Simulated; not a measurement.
# One crystal, many levels of theory: As2S3 (layers cut from the bulk crystal), part 2 of 2

What gap does each level of theory give for As2S3 (layers cut from the bulk crystal), and in what time?

Density functionals, hybrids and G0W0, plane waves, PAW. Known limits of the many-body steps: finite bands, screening cutoff and k mesh; no spin-orbit coupling in G0W0; screening cutoff under 40 eV in some runs; crude mesh.

So far. Step 4 (HSE06 on the 2×2×1 mesh): Over mesh and listed points the gap is 3.165 eV, from k = (0.300, 0.000, 0.000) to k = (0.500, 0.000, 0.000). The least direct gap found is 3.210 eV, at k = (0.500, 0.000, 0.000). On the 2×2×1 mesh alone the same run gives 3.210 eV, so that mesh misses an edge of HSE06: 3.210 − 3.165 = +0.045 eV. HSE06 against PBE: 3.165 − 2.175 = +0.990 eV. The runs also differ in mesh (4×2×1 and 2×2×1), so how much of this comes from the functional alone is not known.

## Step 6: G0W0@PBE, 2×2×1 mesh, 980 empty bands, screening to 45 eV, PAW set soft_1 files

G0W0 replaces the xc potential by a self-energy built once from the orbitals of the start. Levels are corrected in the window of bands that the input names, at points of the mesh.

This step: G0W0 on PBE, plane waves, PAW; PAW set soft_1.

input.yaml

```yaml
crystal:
  lattice:
    - [5.8670949069, -0.0055456999, 0.0]
    - [0.0131531213, 8.6120453409, 0.0]
    - [0.0, 0.0, 28.3]
  atoms:
    - { symbol: S, position: [0.3059733602, 0.7711506235, 0.4548372078] }
    - { symbol: S, position: [0.0618591144, 0.270539523, 0.4552225874] }
    - { symbol: As, position: [0.9578112768, 0.8769933328, 0.4720284003] }
    - { symbol: As, position: [0.4099828335, 0.376512334, 0.4722576908] }
    - { symbol: S, position: [0.8056826654, 0.6475102127, 0.4987652584] }
    - { symbol: S, position: [0.5620317576, 0.1475689086, 0.4995567702] }
    - { symbol: As, position: [0.4656035102, 0.7323182814, 0.5275858477] }
    - { symbol: As, position: [0.9030887977, 0.2315797138, 0.5280450247] }
    - { symbol: S, position: [0.0153490703, 0.9834420927, 0.5451627922] }
    - { symbol: S, position: [0.3521391439, 0.4848432675, 0.5451068032] }
  periodic: [true, true, false]
kpoints:
  mp_grid: { grid: [2, 2, 1] }
hamiltonian:
  xc: pbe
  pseudopotentials: { kind: paw, paw: { folder: soft_1 } }
scf:
  occupations: { method: fixed }
  convergence: { dr2_threshold: 1.0e-10 }
gw:
  n_empty_bands: 980
  ecut_chi: 45.0
  qp_bands: [v3, c3]
  qp_kpoints: band_edges
  screening: { model: contour_deformation }
```

Run with:

```bash
$ dft run input.yaml --threads 4 --pin off --max-ram 17510MiB --backend cpu --events-out ev --progress --plain --runs-dir out
```

Numbers of over 12 decimals in the logs are rounded to 6 here.

The program printed:

```text
[...]
Crystal: 10 atoms, lattice volume = 1429.936 Å³
Basis set: ecut = 420 eV, 27981 PW (Γ)
Bands: 58, of which v1, the nominal top of the filled ones, is band 48 counted from 1 (47 counted from 0)
Symmetry: 1 space group operations
[...]
k-points: 4
[...]
1    47     -5.9358   -17.5657     2.1301   -14.8730  0.7357    -6.5071    -6.4984  root
[...]
3    48     -6.0158   -17.7694     2.3695   -14.8025  0.7290    -6.6238    -6.6131  root
     3    49     -3.3026    -9.1149    -3.0625   -13.2352  0.7662    -2.2158    -2.2448  root
     3    50     -3.2972    -9.1286    -3.0620   -13.2488  0.7661    -2.2100    -2.2390  root
     3    51     -2.9476    -8.6914    -3.1889   -12.9305  0.7608    -1.8665    -1.8974  root
[key lines of the parts left out:]
SCF converged after 14 iterations
Free energy (F): -24838.227739 eV
Fermi energy:    -5.654421 eV
```

Wall time 14 min (4 threads of Arm Neoverse V1, shared host); peak memory 10 GiB.

Numbers from this step:

- bands summed: 1028
- plane waves in the screening matrix: 993
- G0W0 gap over the corrected points: 3.831 eV
- k of the valence top: -0.5, 0, 0
- k of the conduction bottom: -0.5, 0, 0
- starting gap on the mesh: 2.211 eV
- Z at the valence top: 0.7352
- Z at the conduction bottom: 0.7666
- least direct G0W0 gap over the corrected points: 3.831 eV

Over all 4 irreducible mesh points the G0W0 gap is 3.831 eV, direct, at k = (-0.500, 0.000, 0.000). The PBE gap of this run on the mesh is 2.211 eV. The two states that bound the G0W0 gap lie that far apart at the start, so the correction of the gap is 3.831 − 2.211 = +1.620 eV.

## Step 7: Gap and time by level

Each gap is the least one over the points named; times are wall times on shared hosts, not benchmarks. A G0W0 time includes the run's own self-consistent start. Runs with listed points see these and the mesh alone, so an edge that moves elsewhere is missed. Rows marked * are further runs, not shown as steps, whose inputs differ from the G0W0 step on the same start in the columns given; solver thresholds can differ too. Symmetry makes (0.500, 0.000, 0.000) and (-0.500, 0.000, 0.000) one point.

```csv
level,mesh,"files, cutoff","bands summed, screening",points,gap (eV),valence top,conduction bottom,least direct gap (eV),time
PBE,4×2×1,"soft_1 PAW, 420 eV",-,mesh and path,2.175,"(0.300, 0.000, 0.000)","(0.500, 0.000, 0.000)",2.210,70 s
r2SCAN,4×2×1,"soft_1 PAW, 500 eV",-,mesh and listed points,2.467,"(0.300, 0.000, 0.000)","(0.500, 0.000, 0.000)",2.501,61 s
HSE06,2×2×1,"soft_1 PAW, 420 eV",-,mesh and listed points,3.165,"(0.300, 0.000, 0.000)","(0.500, 0.000, 0.000)",3.210,5 min
PBE0,2×2×1,"soft_1 PAW, 420 eV",-,mesh and listed points,3.890,"(0.300, 0.000, 0.000)","(0.500, 0.000, 0.000)",3.946,4.9 min
G0W0@PBE*,2×2×1,"soft_1 PAW, 420 eV","209, 13.5 eV",all 4 irreducible mesh points,3.943,"(-0.500, 0.000, 0.000)","(-0.500, 0.000, 0.000)",3.943,70 s
G0W0@PBE*,2×2×1,"soft_1 PAW, 420 eV","503, 27 eV",all 4 irreducible mesh points,3.814,"(-0.500, 0.000, 0.000)","(-0.500, 0.000, 0.000)",3.814,3.5 min
G0W0@PBE,2×2×1,"soft_1 PAW, 420 eV","1028, 45 eV",all 4 irreducible mesh points,3.831,"(-0.500, 0.000, 0.000)","(-0.500, 0.000, 0.000)",3.831,14 min
```

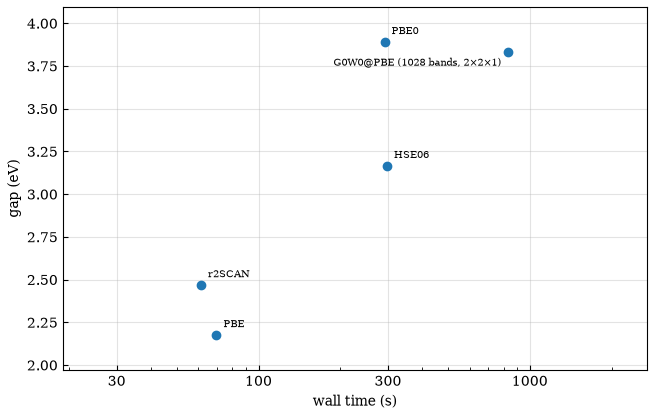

Gap against wall time for the runs shown as steps.

## Step 8: What came out

```json
{
 "PBE, over mesh and path": "2.175 eV",
 "r2SCAN, over mesh and listed points": "2.467 eV",
 "HSE06, over mesh and listed points": "3.165 eV",
 "PBE0, over mesh and listed points": "3.890 eV",
 "G0W0@PBE (1028 bands, 2×2×1), over all 4 irreducible mesh points": "3.831 eV",
 "known limits": "finite bands, screening cutoff and k mesh; no spin-orbit coupling in G0W0; screening cutoff under 40 eV in some runs; crude mesh"
}
```

In words: The rows run from 2.175 eV (PBE) to 3.943 eV (G0W0@PBE (209 bands, 2×2×1)). They differ in mesh, plane-wave cutoff, bands and screening cutoff of G0W0 and the points over which the gap was sought as well as in level, so only pairs that share these are like for like. PBE0 against HSE06: 3.890 − 3.165 = +0.725 eV, with the same mesh, files and cutoff, and both edges at the same k points. G0W0@PBE (1028 bands, 2×2×1) moves the gap of its own start on the mesh by 3.831 − 2.211 = +1.620 eV, between the same two levels. Over mesh and path, PBE puts the valence top at k = (0.300, 0.000, 0.000), where no G0W0 correction was computed. The G0W0 gap over the whole zone is therefore not known from this run; at its settings it can only be equal to or under the 3.831 eV found, and no correction is carried over from another point. For the start itself the gap is 2.175 eV over mesh and path and 2.211 eV on the mesh of the G0W0 run, in runs that differ in mesh (4×2×1 and 2×2×1). For G0W0@PBE: from 209 bands and 13.5 eV to 1028 bands and 45 eV the gap moves by 3.831 − 3.943 = −0.112 eV (rung by rung 3.943, 3.814, 3.831 eV); bands and screening cutoff rise together, so their parts are not told apart. The gap turns back along the series (3.943, 3.814, 3.831 eV), so no line is drawn and the limit is not known. The G0W0 runs are scalar-relativistic. No pair of G0W0 runs that differ in the mesh alone is shown (2×2×1 is a supercell whose nearest images lie 12 Å apart), so the error from the mesh is not known here. G0W0 is shown with one set of atomic data (soft_1 PAW), so the error from the files is not known here. A screening cutoff under 40 eV is crude: G0W0@PBE with 209 bands at 13.5 eV and G0W0@PBE with 503 bands at 27 eV. The 2×2×1 mesh is crude for this cell: the images of its supercell lie only 12 Å apart. Failed or unusable runs of this series, left out of the table: PBE+SOC (4×2×1 mesh, soft_1 PAW files, 420 eV) reached its time limit after 6.8 min; G0W0@HSE06 (2×2×1 mesh, soft_1 PAW files, 420 eV, 455 empty bands) reached its time limit after 20 min.

[Paths, hosts, dates, memory and timing lines, banners, echoed tables and standing remarks are left out of the program output.]

[Logs are printed without paths, hosts, clocks, repeated set-up lines and the standing remarks that a program may print on its own settings, such as how far it seeks lower states.]

[Runs of the session that timed out or met a known fault of the program may be left out.]

[Cells called generated may have been cut or substituted from an entry of the Crystallography Open Database or the Materials Project.]

[Hosts, paths, dates, database ids (printed as entryN), source tags and the programs' standing remarks are cut or masked in the printed files.]
